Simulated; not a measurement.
# NiH2SO (model structure): convergence and level of theory in optics, part 2 of 2

Settings are changed, step by step, from a base run on NiH2SO (model structure). The structure is a model built here, which may or may not match a known phase.

DFT, PBE, plane-wave PAW, default files, scalar-relativistic, independent-particle optical response without local fields.

So far. Step 4 (Functional PBEsol): The static polarisability goes from 2.28 to 2.48 Å, the least direct gap goes from 1.07 to 1.06 eV, the onset goes from 1.58 to 1.40 eV and the strongest peak goes from 8.44 to 8.48 eV, at about the same cost. Step 5 (Sum at the mesh points, 12×12×1): The static polarisability stays at 2.28 Å and the least direct gap stays at 1.07 eV, in 68 % of the base run's time.

### 7. Uniaxial strain, x -4.0 %

Deforming the cell changes overlaps and with them gaps and oscillator strengths.

Contents of input.yaml:

```yaml
crystal:
  lattice:
    - [3.331066117, 0.0003723126, 0.0]
    - [1.6651126983, 3.0038888111, 0.0]
    - [0.0, 0.0, 32.6749558146]
  atoms:
    - { symbol: Ni, position: [0.3281245544, 0.3401955607, 0.3024496435], spin: 1.0 }
    - { symbol: S, position: [-0.0052226343, 0.0069310088, 0.3361001234] }
    - { symbol: O, position: [0.6613498362, 0.6738541413, 0.2717401129] }
    - { symbol: H, position: [0.9951359068, 0.006606193, 0.3776396862] }
    - { symbol: H, position: [0.6612273369, 0.6740950962, 0.2420166001] }
  periodic: [true, true, false]
magnetization:
  spin_polarized: true
kpoints:
  mp_grid: { grid: [9, 9, 1] }
scf:
  occupations: { method: gaussian, width: 0.02 }
hamiltonian:
  xc: pbe
  pseudopotentials: { kind: paw }
output:
  optics:
    e_range: [0, 10]
    de: 0.05
    sigma: 0.1
    nscf_kmesh: { grid: [12, 12, 1] }
    bands: { spectra_wanted_up_to: 10 }
```

Started as:

```sh
> dft run input.yaml --threads 4 --pin off --max-ram 8192MiB --backend cpu --events-out ev --progress --plain --runs-dir out
```

Numbers of over 12 decimals in the logs are rounded to 6 here.

The program printed:

```text
[...]
Crystal: 5 atoms, lattice volume = 326.930 Å³
Basis set: ecut = 420 eV, 6427 PW (Γ)
Bands: 22, of which v1, the nominal top of the filled ones, is band 16 counted from 1 (15 counted from 0)
[...]
k-points: 41 of 81 (time reversal used)
[...]
SCF 1 converged in 17 iterations: F = -7340.366140 eV  dr2 = 2.73e-13
[...]
SCF converged after 17 iterations
Magnetization: 1.9754 μB (16.9877 up, 15.0123 down)
[...]
Free energy (F): -7340.366140 eV
[...]
Fermi energy:    -2.458386 eV
[...]
(head of the table of spectra)
# intraband_term = drude
# n_periodic_directions = 2
# eps1_interband_at_0(xx yy zz xy xz yz) = 2.157978 1.986624 1.642869 -0.000000 0.000103 -0.002134
# eps1_interband_at_0_completed(xx yy zz) = 2.191260 2.020113 1.673268
# k_sum = mesh_cells
# eps2_relative_error = 0.0002
# drude_weight_relative_error = 0.0330
# eps1_interband_at_0_relative_error = 0.0042
# f_sum_interband_n_eff(xx yy zz) = 11.343447 11.320924 12.467458
# f_sum_interband_n_eff_momentum_only(xx yy zz) = 11.490534 11.489882 12.905922
# fermi_ev = -2.458534
# fermi_mp_grid = 12 12 1
# fermi_mp_shift = 0 0 0
# occupation_method = gaussian
# smearing_width_ev = 2e-2
# drude_damping_ev = 0e0
# drude_plasma_energy_squared_ev2(xx yy zz xy xz yz) = 0.084683 0.023175 0.000000 0.000017 0.000000 0.000000
# drude_plasma_energy_ev(xx yy zz) = 0.291003 0.152234 0.000000
# f_sum_intraband_n_eff(xx yy zz) = 0.020079 0.005495 0.000000
# f_sum_n_eff(xx yy zz) = 11.363526 11.326419 12.467458 of n_electrons = 32.000000
```

Wall time 1.9 min (4 threads of Intel Xeon 6975P-C (Granite Rapids), shared host); peak memory 3.3 GiB; 7.3 min of CPU time.

Read-outs, printed or worked out from the files:

```
magnetization                                       : 1.975 μB
absolute magnetization                              : 2.036 μB
site moments                                        : 1.380, 0.07453, 0.06192, 0.005271, 0.001332 μB
strongest absorbance peak                           : 9.503 eV
peak absorbance                                     : 10.21 %
spectra valid up to                                 : 14.83 eV
program's estimate of the k-sum error in Im epsilon : 0.02 %
electrons in the f-sum                              : 11.36
```

The atoms keep their fractional positions in the strained cell; they aren't relaxed. Bands touch or overlap by little at this level, so the carriers are few and their weight hangs on smearing, mesh and functional.

The runs together, line E ∥ x. The absorbance of the free sheet, E ∥ x by photon energy; read off at these points:

| photon energy (eV) | base run (%) | uniaxial strain, x -4.0 % (%) |
| --- | --- | --- |
| 0.00 | 0 | - |
| 0.50 | 0 | 0.00331 |
| 1.00 | 0.00278 | 0.0622 |
| 1.50 | 0.126 | 0.137 |
| 2.00 | 1.57 | 1.52 |
| 2.50 | 2.10 | 2.06 |
| 3.00 | 2.01 | 1.79 |
| 3.50 | 5.86 | 2.51 |
| 3.60 | 7.58 | 2.51 |
| 3.90 | 7.33 | 6.31 |
| 4.00 | 6.74 | 6.33 |
| 4.15 | 5.25 | 7.95 |
| 4.50 | 5.50 | 5.17 |
| 5.00 | 4.33 | 6.27 |
| 5.50 | 4.20 | 4.21 |
| 6.00 | 4.94 | 5.76 |
| 6.10 | 5.71 | 5.74 |
| 6.50 | 5.04 | 4.98 |
| 7.00 | 4.37 | 4.40 |
| 7.50 | 5.78 | 4.86 |
| 8.00 | 7.97 | 7.22 |
| 8.50 | 10.3 | 8.90 |
| 9.00 | 8.20 | 9.00 |
| 9.30 | 9.64 | 9.47 |
| 9.50 | 8.73 | 10.2 |
| 10.00 | 7.67 | 8.47 |

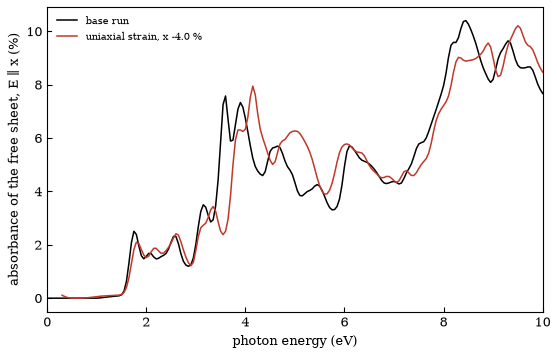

Absorbance of the free sheet, E ∥ x, plotted against photon energy.

### 8. Spin-orbit coupling

Does spin-orbit coupling matter here? It needs spinor wave functions, so it costs several times more.

This step: DFT, PBE, plane-wave PAW, default files, with spin-orbit coupling, independent-particle optical response without local fields.

input.yaml, the sections that differ from step 7:

```yaml
crystal:
  lattice:
    - [3.4698605386, 0.0003723126, 0.0]
    - [1.734492394, 3.0038888111, 0.0]
    - [0.0, 0.0, 32.6749558146]
  atoms:
    - { symbol: Ni, position: [0.3281245544, 0.3401955607, 0.3024496435], spin: 1.0, spin_axis: [0.0, 0.0, 1.0] }
    - { symbol: S, position: [-0.0052226343, 0.0069310088, 0.3361001234] }
    - { symbol: O, position: [0.6613498362, 0.6738541413, 0.2717401129] }
    - { symbol: H, position: [0.9951359068, 0.006606193, 0.3776396862] }
    - { symbol: H, position: [0.6612273369, 0.6740950962, 0.2420166001] }
  periodic: [true, true, false]
magnetization:
  noncollinear: true
  spin_orbit: true
hamiltonian:
  xc: pbe
  pseudopotentials: { kind: paw_fr }
# kpoints, scf, output: as in step 7
```

The program printed:

```text
Warning: scf.convergence.dr2_threshold = 1e-7 eV is looser than 1e-11 eV, the default for `output.optics` on PAW and all-electron files: empty levels that such a close leaves unsettled move lines of the spectra; set scf.convergence.dr2_threshold to the tightest value that every SCF of the run reaches
[...]
Crystal: 5 atoms, lattice volume = 340.552 Å³
Basis set: ecut = 420 eV, 6647 PW (Γ)
Bands: 42, of which v1, the nominal top of the filled ones, is band 32 counted from 1 (31 counted from 0)
[...]
k-points: 81
[...]
SCF 1 converged in 19 iterations: F = -7340.722792 eV  dr2 = 3.16e-8
[...]
SCF converged after 19 iterations
Magnetization: |M| = 1.9944 μB,  M = (+0.0000, -0.0001, +1.9944) μB
[...]
Free energy (F): -7340.722792 eV
[...]
Fermi energy:    -2.672625 eV
[...]
(head of the table of spectra)
# eps_inf(xx yy zz) = 1.879529 1.879131 1.638962
# eps_inf_bands = all
# eps_inf_summed_bands(xx yy zz) = 1.844787 1.844390 1.607364
# eps_inf_completed(xx yy zz) = 1.879529 1.879131 1.638962
# k_sum = mesh_cells
# eps2_relative_error = 0.0010
# eps_inf_relative_error = 0.0049
# f_sum_n_eff(xx yy zz) = 11.063539 11.064155 12.218699 of n_electrons = 32.000000
# f_sum_n_eff_momentum_only(xx yy zz) = 11.245342 11.246906 12.705441
# n_bands = 106
# n_bands_set_by = photon_energy
# valid_up_to_ev = 14.273635
# evaluated_top_ev = 123.850000
# all_electron_strengths = true
# band_completion = completed
# lanczos_steps = 10
# wanted_up_to_ev = 10.000000
# change_inside_cells = 0.0008 (estimated)
```

The job ended after 17 min (4 threads; peak memory 5.9 GiB).

Numbers from this step:

| Item | Value |
| --- | --- |
| magnetization | 1.994 μB |
| absolute magnetization | 2.058 μB |
| static polarisability along x | 2.287 Å |
| onset (0.5 % absorbance, or the direct gap if higher) | 1.562 eV |
| strongest absorbance peak | 8.442 eV |
| peak absorbance | 10.42 % |
| least direct gap on the mesh | 0.6001 eV |
| bands summed | 106 |
| spectra valid up to | 14.27 eV |
| program's estimate of the k-sum error in Im epsilon | 0.1 % |
| electrons in the f-sum | 11.06 |

The absorbance of the free sheet, E ∥ x has structure finer than the step of the table below, so its rows give means over 0.5 eV, whole bins alone (the curve runs from 0 to 10 eV). Peaks (eV: height): base run 1.75: 2.51, 3.60: 7.58, 3.90: 7.33, 6.10: 5.71, 8.45: 10.4, 9.30: 9.64; spin-orbit coupling 3.60: 7.48, 3.90: 7.30, 6.10: 5.68, 8.45: 10.4, 9.30: 9.63.

The runs together, line E ∥ x. The absorbance of the free sheet, E ∥ x by photon energy; means over each step:

```
photon energy (eV)  base run (%)  spin-orbit coupling (%)
               0.5             0                   8.8e-4
               1.0        0.0129                   0.0157
               1.5         0.599                    0.615
               2.0          1.74                     1.72
               2.5          1.86                     1.86
               3.0          2.23                     2.22
               3.5          5.15                     5.16
               4.0          6.23                     6.22
               4.5          5.24                     5.23
               5.0          4.42                     4.43
               5.5          3.93                     3.93
               6.0          4.64                     4.64
               6.5          4.97                     4.96
               7.0          4.37                     4.37
               7.5          5.61                     5.63
               8.0          8.14                     8.15
               8.5          9.88                     9.88
               9.0          8.69                     8.68
               9.5          8.98                     8.99
```

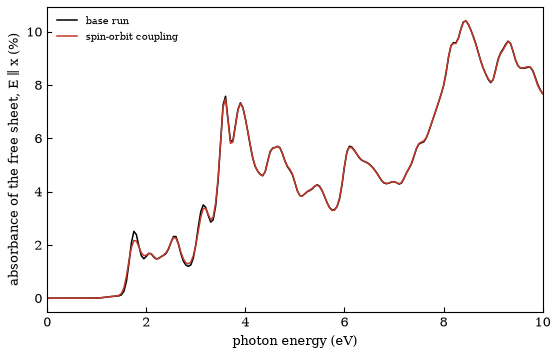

Absorbance of the free sheet, E ∥ x, plotted against photon energy.

The static polarisability hardly moves (2.283 to 2.287 Å), the least direct gap goes from 1.07 to 0.600 eV, the onset goes from 1.58 to 1.56 eV and the strongest peak stays at 8.44 eV, at 12 times the base run's time.

### 9. Summary of results

```json
{"static polarisability along x": "2.28 Å", "onset (0.5 % absorbance, or the direct gap if higher)": "1.58 eV", "strongest absorbance peak": "8.44 eV", "peak absorbance": "10.4 %"}
```

The static polarisability, missteps apart, moves most in “functional PBEsol” (+9 %). It changes by under 1 % in “spin-orbit coupling” and “sum at the mesh points, 12×12×1”. The absorbance passes 0.5 % only at 1.58 eV, 0.51 eV above the least direct gap: the lowest transitions are weak or forbidden for this polarisation, or few states take part. Excitons and phonon-assisted transitions are missing, and so are local fields; PBE gaps are as a rule too small, which pulls the onset down and the polarisability up. In the base run ε includes the program's bounded estimate of what the bands above those summed add. The magnetic state comes from one start and need not be the lowest. In the base run the cell is 32.7 Å high, and the in-plane polarisability is (ε − 1) times that height over 4π; a run in another cell uses its own height. Besides steps told in other documents, this task had 1 step that ran out of time; those not told in a step above aren't shown.

[Logs are printed without paths, hosts, clocks, repeated set-up lines and the standing remarks that a program may print on its own settings, such as how far it seeks lower states.]

[Hosts, paths, dates, database ids (printed as entryN), source tags and the programs' standing remarks are cut or masked in the printed files.]
